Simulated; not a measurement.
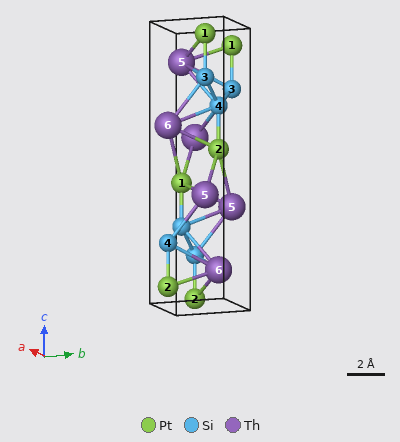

**Figure 1.** The starting structure (ball-and-stick view of the cell 2 times as large as that of the calculation, set on its symmetry axes, seen at an oblique angle; atoms are numbered from 1 in the order of the input).

**ThPtSi: geometry relaxation (part 1 of 2)**

ThPtSi (6 atoms in the cell), computed with DFT PBE, scalar-relativistic, plane waves, PAW, no spin polarisation.

The structure derives from a Materials Project entry. Figures and captions count atoms from 1; the log counts them from 0 in places.

### Input file
```yaml
crystal:
  lattice:
    - [-2.0339547405, 2.1947397666, 7.9094309004]
    - [2.0339547405, -2.1947397666, 7.9094309004]
    - [2.0339547405, 2.1947397666, -7.9094309004]
  atoms:
    - { symbol: Pt, position: [0.6945845, 0.9445845, 0.75] }
    - { symbol: Pt, position: [0.3054155, 0.0554155, 0.25] }
    - { symbol: Si, position: [0.539908, 0.789908, 0.75] }
    - { symbol: Si, position: [0.460092, 0.210092, 0.25] }
    - { symbol: Th, position: [0.122558, 0.372558, 0.75] }
    - { symbol: Th, position: [0.877442, 0.627442, 0.25] }
basis:
  ecutwfc: 420
  ecutrho_ratio: 4
kpoints:
  mp_grid: { grid: [6, 6, 6] }
hamiltonian:
  xc: pbe
scf:
  occupations: { method: gaussian, width: 0.05 }
output:
  forces: true
  stress: true
  eigenvalues: true
relax:
  f_tol: 0.04
  max_steps: 40
  cell: { stress_tol: 0.4, fix: [volume] }
```

Launched with:
```bash
dft run input.yaml --threads 8 --pin off --max-ram 12288MiB --backend cpu --events-out ev --progress --plain --runs-dir out
```

### Log
```
basis.fft_grid_basis auto: the FFT boxes are laid along the combinations [[1, 0, 1], [0, 1, 1], [0, 0, 1]] of the cell's own vectors, 4.389, 4.068 and 8.457 Å long. The dense box has 30×30×60 points. Along the cell's own vectors, as sized, it would have 60×60×60, 4.00 times as many. Of the 8 symmetry operations that the crystal satisfies within crystal.symmetry.tolerance (time reversal apart; of a slab, those that keep its plane) the dense box along the cell's own vectors carries 8, and the one as laid loses 6 of those. basis.fft_grid_basis: typed keeps the cell's own vectors: state it where this run's energies or levels are differenced outside the engine with another run's, or held beside a run that keeps those vectors.
Engine: dft, aarch64-unknown-linux-gnu
Pseudopotentials: kind: paw
Pseudopotential: Pt, paw, valence charge 18, recommended cutoff 420 eV (normal), Pt.paw
Pseudopotential: Si, paw, valence charge 4, recommended cutoff 420 eV (normal), Si.paw
Pseudopotential: Th, paw, valence charge 12, recommended cutoff 420 eV (normal), Th.paw
Functional definition: PBE
  parameter kappa = 0.804
  parameter beta = 0.06672455060314922
  exchange = pbe_x(kappa = kappa, mu = beta*pi^2/3)
  correlation = pbe_c(beta = beta)
Crystal: 6 atoms, lattice volume = 141.231 Å³
Basis set: ecut = 420 eV, 2751 PW (Γ), FFT grids on a1+a3, a2+a3, a3, exchange–correlation on 60×60×120 points (8 copies of the dense FFT grid, shifted against one another)
Bands: 41, of which v1, the nominal top of the filled ones, is band 34 counted from 1 (33 counted from 0)
Symmetry: 8 space group operations
Space group: Imma (ITA 74), of the structure as read, at distance tolerance 5.2e-5 Å
k-points: 46 of 216
Non-local potential: Pt, projectors of the file, l = 0: 3, l = 1: 2, l = 2: 2, l = 3: 1
Non-local potential: Si, projectors of the file, l = 0: 2, l = 1: 2, l = 2: 2
Non-local potential: Th, projectors of the file, l = 0: 3, l = 1: 2, l = 2: 2, l = 3: 3
PAW form: soft (Blöchl's): semilocal exchange-correlation on the pseudo side does not see the compensation charge
PAW one-centre angular grid: Pt, 590 points (default); XC on 64 Gauss nodes
PAW one-centre angular grid: Si, 110 points (default); XC on 64 Gauss nodes
PAW one-centre angular grid: Th, 590 points (default); XC on 64 Gauss nodes
Initial density: superposition of atomic densities (neutral atoms: chi_scale 0, normalization atom), corrected by the library's trained network
Initial wavefunctions: pseudopotential atomic-orbital guess
Functional: x = pbe(κ = 0.804, μ = 0.2195149727645171), c = pbe(β = 0.06672455060314922)
SCF iter   1: F=—  HF=-52790.568087 eV  |F-HF|=—  |Δ(HF+E_count)|=         —  Δρ=4.57e-3  dr2=4.23e-2  ethr=1.77e-3  ⟨swp⟩=7.4  Hψ=7949  notcnv=0
preconditioner: auto → Kerker (q_TF=auto, 2.415 Å⁻¹)  [metal: Δε(μ)=0.013 eV  Ē_g=8.327 eV  σ=0.050 eV  W_gap=0.15  n_scr=34 (ndim 8)  ℏωp=21.6 eV  f_vac=0.000  D(μ)=4.47/eV (n_scr^D=34)]
SCF iter   2: F=—  HF=-52790.566958 eV  |F-HF|=—  |Δ(HF+E_count)|=   1.13e-3  Δρ=2.64e-3  dr2=1.29e-2  ethr=6.23e-5  ⟨swp⟩=2.1  Hψ=2433  notcnv=0  defer=7
SCF iter   3: F=—  HF=-52790.565864 eV  |F-HF|=—  |Δ(HF+E_count)|=   1.09e-3  Δρ=1.43e-3  dr2=5.98e-3  ethr=1.90e-5  ⟨swp⟩=2.3  Hψ=2703  notcnv=0  defer=7
SCF iter   4: F=—  HF=-52790.565113 eV  |F-HF|=—  |Δ(HF+E_count)|=   7.51e-4  Δρ=3.20e-4  dr2=2.32e-4  ethr=8.80e-6  ⟨swp⟩=2.0  Hψ=2390  notcnv=0  defer=7
SCF iter   5: F=—  HF=-52790.565082 eV  |F-HF|=—  |Δ(HF+E_count)|=   3.06e-5  Δρ=1.45e-4  dr2=7.41e-5  ethr=3.42e-7  ⟨swp⟩=2.0  Hψ=2476  notcnv=0  defer=7
SCF iter   6: F=—  HF=-52790.565074 eV  |F-HF|=—  |Δ(HF+E_count)|=   8.10e-6  Δρ=2.98e-5  dr2=2.44e-6  ethr=1.09e-7  ⟨swp⟩=2.2  Hψ=2351  notcnv=0  defer=44
SCF iter   7: F=-52790.565074 eV  HF=-52790.565074 eV  |F-HF|=4.56e-8  |Δ(HF+E_count)|=   1.19e-8  Δρ=6.77e-6  dr2=9.76e-8  ethr=1.47e-10  ⟨swp⟩=13.2  Hψ=9935  notcnv=0
SCF 1 converged in 7 iterations: F = -52790.565074 eV  dr2 = 9.76e-8
  greatest PAW one-centre occupation: 1.000 electrons in one spin orbital (limit 2), on the Pt atom at site 1 (counted from 0), in its partial waves of l = 0
relax step   1: F+E_penalty+E_count = -52790.56507411 eV  Δ(F+E_penalty+E_count) = +0.000e0 eV  max|allowed force component| = 3.015e-1 eV/Å  Δτ_max = 0.0000 Å  P = -10.138 GPa  Ω = 141.231 Å³  fix = [volume]  reactions: volume -10.138 GPa  (7 SCF iters, dr2 threshold 1.00e-7 eV, accepted)
Basis set: ecut = 420 eV, 2735 PW (Γ), FFT grids on a1+a3, a2+a3, a3, exchange–correlation on 60×60×120 points (8 copies of the dense FFT grid, shifted against one another)
Initial density: handed on by an earlier stage of this run
Initial wavefunctions: those handed on with the density
iter 1 solved again at ethr=1.32e-3 eV; its pass at ethr=3.10e-3 eV (dr2=8.94e-1 eV) is discarded
SCF iter   1: F=—  HF=-52790.725607 eV  |F-HF|=—  |Δ(HF+E_count)|=         —  Δρ=8.91e-3  dr2=8.93e-1  ethr=1.32e-3  ⟨swp⟩=1.0  Hψ=11889  notcnv=0
preconditioner: auto → Kerker (q_TF=auto, 2.415 Å⁻¹)  [metal: Δε(μ)=0.030 eV  Ē_g=8.404 eV  σ=0.050 eV  W_gap=0.32  n_scr=34 (ndim 8)  ℏωp=21.6 eV  f_vac=0.000  D(μ)=3.62/eV (n_scr^D=24)]
SCF iter   2: F=—  HF=-52790.652003 eV  |F-HF|=—  |Δ(HF+E_count)|=   7.36e-2  Δρ=5.29e-3  dr2=3.70e-1  ethr=1.31e-3  ⟨swp⟩=1.1  Hψ=1891  notcnv=0
SCF iter   3: F=—  HF=-52790.606172 eV  |F-HF|=—  |Δ(HF+E_count)|=   4.58e-2  Δρ=1.15e-3  dr2=2.34e-3  ethr=5.43e-4  ⟨swp⟩=4.4  Hψ=3450  notcnv=0  defer=1
SCF iter   4: F=—  HF=-52790.606066 eV  |F-HF|=—  |Δ(HF+E_count)|=   1.06e-4  Δρ=6.33e-4  dr2=8.43e-4  ethr=3.45e-6  ⟨swp⟩=2.2  Hψ=3037  notcnv=0  defer=2
SCF iter   5: F=—  HF=-52790.605951 eV  |F-HF|=—  |Δ(HF+E_count)|=   1.15e-4  Δρ=1.87e-4  dr2=1.79e-4  ethr=1.24e-6  ⟨swp⟩=2.0  Hψ=2466  notcnv=0  defer=2
SCF iter   6: F=—  HF=-52790.605920 eV  |F-HF|=—  |Δ(HF+E_count)|=   3.12e-5  Δρ=7.13e-5  dr2=3.42e-5  ethr=2.63e-7  ⟨swp⟩=1.5  Hψ=1825  notcnv=0  defer=2
SCF iter   7: F=—  HF=-52790.605915 eV  |F-HF|=—  |Δ(HF+E_count)|=   4.96e-6  Δρ=1.95e-5  dr2=3.17e-6  ethr=5.02e-8  ⟨swp⟩=2.0  Hψ=1941  notcnv=0  defer=2
SCF iter   8: F=-52790.605915 eV  HF=-52790.605915 eV  |F-HF|=1.57e-8  |Δ(HF+E_count)|=   4.09e-7  Δρ=3.48e-6  dr2=3.56e-8  ethr=8.82e-10  ⟨swp⟩=13.7  Hψ=9472  notcnv=0
SCF 2 converged in 8 iterations: F = -52790.605915 eV  dr2 = 3.56e-8
relax step   2: F+E_penalty+E_count = -52790.60591452 eV  Δ(F+E_penalty+E_count) = -4.084e-2 eV  max|allowed force component| = 1.042e-1 eV/Å  Δτ_max = 0.1029 Å  P = -9.478 GPa  Ω = 141.231 Å³  energy of the carried Pulay correction = -4.279e-18 eV  fix = [volume]  reactions: volume -9.478 GPa  (8 SCF iters, dr2 threshold 6.00e-7 eV, accepted)
Basis set: ecut = 420 eV, 2731 PW (Γ), FFT grids on a1+a3, a2+a3, a3, exchange–correlation on 60×60×120 points (8 copies of the dense FFT grid, shifted against one another)
iter 1 solved again at ethr=5.88e-6 eV; its pass at ethr=3.10e-3 eV (dr2=4.00e-3 eV) is discarded
SCF iter   1: F=—  HF=-52790.613897 eV  |F-HF|=—  |Δ(HF+E_count)|=         —  Δρ=9.75e-4  dr2=4.18e-3  ethr=5.88e-6  ⟨swp⟩=1.8  Hψ=11962  notcnv=0
preconditioner: auto → Kerker (q_TF=auto, 2.415 Å⁻¹)  [metal: Δε(μ)=0.014 eV  Ē_g=8.405 eV  σ=0.050 eV  W_gap=0.16  n_scr=34 (ndim 8)  ℏωp=21.6 eV  f_vac=0.000  D(μ)=4.77/eV (n_scr^D=38)]
SCF iter   2: F=—  HF=-52790.613455 eV  |F-HF|=—  |Δ(HF+E_count)|=   4.42e-4  Δρ=5.89e-4  dr2=1.73e-3  ethr=5.88e-6  ⟨swp⟩=1.0  Hψ=1887  notcnv=0
SCF iter   3: F=—  HF=-52790.613152 eV  |F-HF|=—  |Δ(HF+E_count)|=   3.04e-4  Δρ=1.38e-4  dr2=8.45e-5  ethr=2.55e-6  ⟨swp⟩=2.8  Hψ=2816  notcnv=0
SCF iter   4: F=—  HF=-52790.613144 eV  |F-HF|=—  |Δ(HF+E_count)|=   7.32e-6  Δρ=7.10e-5  dr2=1.09e-5  ethr=1.24e-7  ⟨swp⟩=2.0  Hψ=2514  notcnv=0
SCF iter   5: F=—  HF=-52790.613143 eV  |F-HF|=—  |Δ(HF+E_count)|=   1.44e-6  Δρ=1.85e-5  dr2=1.07e-6  ethr=1.61e-8  ⟨swp⟩=2.0  Hψ=2485  notcnv=0
SCF iter   6: F=-52790.613143 eV  HF=-52790.613143 eV  |F-HF|=4.98e-9  |Δ(HF+E_count)|=   7.25e-8  Δρ=3.61e-6  dr2=2.87e-8  ethr=8.82e-10  ⟨swp⟩=10.0  Hψ=8653  notcnv=0
SCF 3 converged in 6 iterations: F = -52790.613143 eV  dr2 = 2.87e-8
relax step   3: F+E_penalty+E_count = -52790.61314284 eV  Δ(F+E_penalty+E_count) = -7.228e-3 eV  max|allowed force component| = 7.975e-2 eV/Å  Δτ_max = 0.0100 Å  P = -9.340 GPa  Ω = 141.231 Å³  energy of the carried Pulay correction = +1.712e-17 eV  fix = [volume]  reactions: volume -9.340 GPa  (6 SCF iters, dr2 threshold 6.00e-7 eV, accepted)
Basis set: ecut = 420 eV, 2723 PW (Γ), FFT grids on a1+a3, a2+a3, a3, exchange–correlation on 60×60×120 points (8 copies of the dense FFT grid, shifted against one another)
iter 1 solved again at ethr=6.40e-6 eV; its pass at ethr=3.10e-3 eV (dr2=4.35e-3 eV) is discarded
SCF iter   1: F=—  HF=-52790.616586 eV  |F-HF|=—  |Δ(HF+E_count)|=         —  Δρ=1.50e-3  dr2=4.53e-3  ethr=6.40e-6  ⟨swp⟩=1.8  Hψ=11525  notcnv=0
preconditioner: auto → Kerker (q_TF=auto, 2.415 Å⁻¹)  [metal: Δε(μ)=0.019 eV  Ē_g=8.403 eV  σ=0.050 eV  W_gap=0.21  n_scr=34 (ndim 8)  ℏωp=21.6 eV  f_vac=0.000  D(μ)=4.79/eV (n_scr^D=38)]
SCF iter   2: F=—  HF=-52790.615950 eV  |F-HF|=—  |Δ(HF+E_count)|=   6.36e-4  Δρ=8.52e-4  dr2=1.60e-3  ethr=6.40e-6  ⟨swp⟩=1.0  Hψ=1887  notcnv=0
SCF iter   3: F=—  HF=-52790.615637 eV  |F-HF|=—  |Δ(HF+E_count)|=   3.12e-4  Δρ=2.70e-4  dr2=3.27e-4  ethr=2.35e-6  ⟨swp⟩=2.0  Hψ=2588  notcnv=0
SCF iter   4: F=—  HF=-52790.615607 eV  |F-HF|=—  |Δ(HF+E_count)|=   3.08e-5  Δρ=8.23e-5  dr2=2.78e-5  ethr=4.80e-7  ⟨swp⟩=2.0  Hψ=2445  notcnv=0
SCF iter   5: F=—  HF=-52790.615603 eV  |F-HF|=—  |Δ(HF+E_count)|=   3.95e-6  Δρ=1.91e-5  dr2=5.15e-7  ethr=4.09e-8  ⟨swp⟩=2.0  Hψ=2644  notcnv=0
SCF iter   6: F=-52790.615603 eV  HF=-52790.615603 eV  |F-HF|=2.70e-8  |Δ(HF+E_count)|=   2.65e-8  Δρ=4.97e-6  dr2=6.19e-8  ethr=5.85e-10  ⟨swp⟩=9.5  Hψ=8546  notcnv=0
SCF 4 converged in 6 iterations: F = -52790.615603 eV  dr2 = 6.19e-8
relax step   4: F+E_penalty+E_count = -52790.61560266 eV  Δ(F+E_penalty+E_count) = -2.460e-3 eV  max|allowed force component| = 2.359e-2 eV/Å  Δτ_max = 0.0147 Å  P = -9.307 GPa  Ω = 141.231 Å³  energy of the carried Pulay correction = +8.559e-18 eV  fix = [volume]  reactions: volume -9.307 GPa  (6 SCF iters, dr2 threshold 3.98e-7 eV, accepted)
Initial wavefunctions: pseudopotential atomic-orbital guess (no wavefunctions were taken with the density)
iter 1 solved again at ethr=1.02e-6 eV; its pass at ethr=3.10e-3 eV (dr2=6.93e-4 eV) is discarded
SCF iter   1: F=—  HF=-52790.615603 eV  |F-HF|=—  |Δ(HF+E_count)|=         —  Δρ=2.99e-5  dr2=1.64e-7  ethr=1.02e-6  ⟨swp⟩=3.3  Hψ=12548  notcnv=0
eigensolver tolerance schedule: the retry pair's looser diagonalisation over-reported the residual by 4225.26 of it (diagonalisation noise at an unbounded share of the residual, at the tolerance the schedule requests for it); recorded, not acted on — ethr = c·dr2/N_el stays at c = 1.0e-1
preconditioner: auto → Kerker (q_TF=auto, 2.415 Å⁻¹)  [metal: Δε(μ)=0.031 eV  Ē_g=8.398 eV  σ=0.050 eV  W_gap=0.33  n_scr=34 (ndim 8)  ℏωp=21.6 eV  f_vac=0.000  D(μ)=4.67/eV (n_scr^D=34)]
SCF iter   2: F=—  HF=-52790.615608 eV  |F-HF|=—  |Δ(HF+E_count)|=   5.75e-6  Δρ=1.49e-5  dr2=5.40e-8  ethr=2.41e-10  ⟨swp⟩=3.3  Hψ=4630  notcnv=0
SCF iter   3: F=—  HF=-52790.615609 eV  |F-HF|=—  |Δ(HF+E_count)|=   9.11e-7  Δρ=3.67e-6  dr2=1.32e-8  ethr=7.94e-11  ⟨swp⟩=2.1  Hψ=2620  notcnv=0
SCF iter   4: F=-52790.615609 eV  HF=-52790.615609 eV  |F-HF|=1.27e-9  |Δ(HF+E_count)|=   4.01e-8  Δρ=9.44e-7  dr2=3.21e-9  ethr=5.65e-12  ⟨swp⟩=9.7  Hψ=7610  notcnv=0
SCF 5 converged in 4 iterations: F = -52790.615609 eV  dr2 = 3.21e-9
relax step   5: F+E_penalty+E_count = -52790.61560920 eV  Δ(F+E_penalty+E_count) = -6.542e-6 eV  max|allowed force component| = 2.365e-2 eV/Å  Δτ_max = 0.0000 Å  P = -9.307 GPa  Ω = 141.231 Å³  fix = [volume]  reactions: volume -9.307 GPa  stress off target by 1.04e-1 GPa on what of the cell is left free  SCF on the basis re-selected at this cell (its energy is not comparable with the rows above)  (4 SCF iters)
```

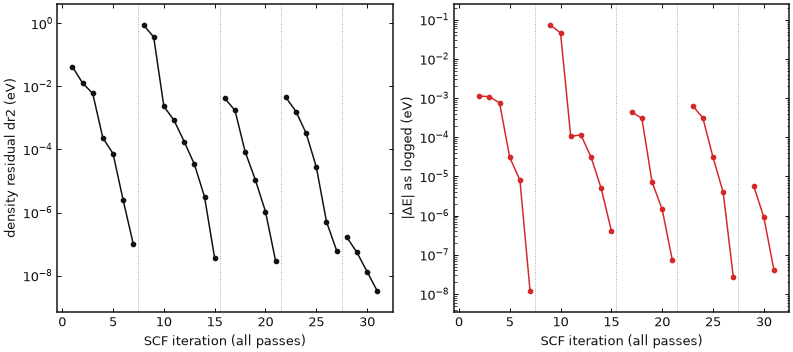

**Figure 2.** Convergence of the self-consistent field: density residual dr2 and size of the energy change against the SCF iteration. The dotted lines part the SCF passes of the relaxation: geometry steps, rejected trials and re-solves on a re-selected basis. The 5 passes take 4 to 8 iterations each, 31 in all.

Run time: the PBE fixed-volume relaxation behind this (6 atoms in its input) needed 15 s of wall time on 8 threads of Arm Neoverse V1, with a peak memory of 0.78 GiB. The host was shared, and the program was a development build.
